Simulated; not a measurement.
# SrHfO₃ seen along its three axes

SrHfO₃ in the tetragonal space group P4/mbm, a = 5.720 Å and c = 4.142 Å. The picture shows the structure after relaxing cell and atoms with PBEsol.

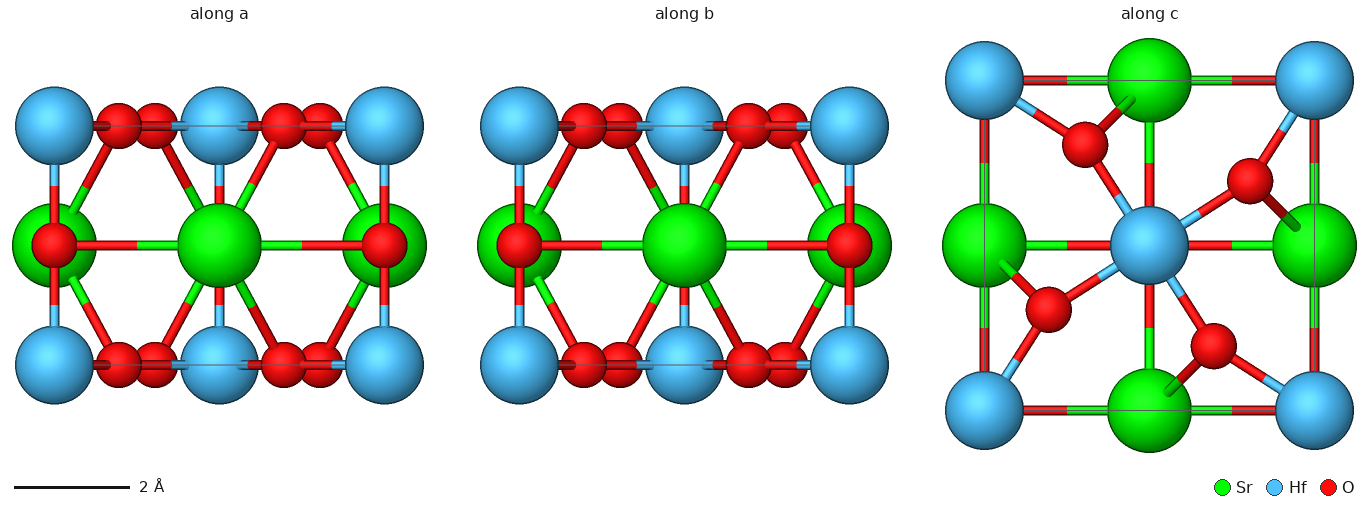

Down c the outline of the cell is a square, 5.72 Å on a side. The other two views show the cell's height c = 4.14 Å.

Atoms that lie behind one another merge in such a view: the 27 balls drawn show at 17 places down a, 17 places down b and 13 places down c.

The run (cell relaxation, PBEsol, SrHfO3, 10 atoms, k-mesh 6×4×4, cutoff 420 eV) took 34 s on 4 threads of Arm Neoverse V1, shared host.
